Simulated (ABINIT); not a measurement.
# Zone-centre vibrations of RbCaH₃

RbCaH₃ (space group Pm3̄m, No. 221); a = 4.397 Å. Zone-centre modes computed with LDA in ABINIT (a plane-wave cutoff of 844 eV and 6 × 6 × 6 k-points), at the computed lattice constants. Each line is drawn with a width of 12 cm⁻¹, chosen for the plot; the lines are those of transverse modes, and the longitudinal ones of polar modes lie higher.

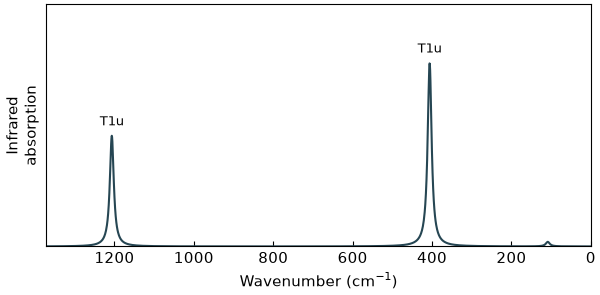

The primitive cell has five atoms, so there are 12 optical modes at the zone centre; they fall on four frequencies. In the infrared spectrum the T1u mode at 406.0 cm⁻¹ is the strongest. No mode appears in both spectra, as must be in a crystal with inversion symmetry. The mode at 350 cm⁻¹ has next to no strength in either spectrum. The vibrations raise the dielectric constant from 3.45 (electrons alone) to 11.87.

| frequency (cm⁻¹) | modes | symmetry | infrared (strongest = 100) |
| --- | --- | --- | --- |
| 108.4 | 3 | T1u | 2.5 |
| 349.7 | 3 | T2u | 0 |
| 406.0 | 3 | T1u | 100 |
| 1206.6 | 3 | T1u | 60 |

Measured cost of this study's runs, whether or not they are used above (ABINIT, LDA, RbCaH3, 5 atoms, k-mesh 6×6×6, cutoff 31 Ha), on shared hosts:

| run | hardware | wall time |
| --- | --- | --- |
| single point | 4 MPI ranks of Intel Xeon Platinum 8175M at 2.50GHz (Skylake/Cascade Lake) | 18 s |
| zone-centre linear response | 4 MPI ranks of Intel Xeon Platinum 8175M at 2.50GHz (Skylake/Cascade Lake) | 18 min |
| zone-centre analysis | 1 thread of Intel Xeon Platinum 8175M at 2.50GHz (Skylake/Cascade Lake) | 2.4 s |

Each time is that of one step. Some steps read the files of earlier runs, which need not all be listed here.
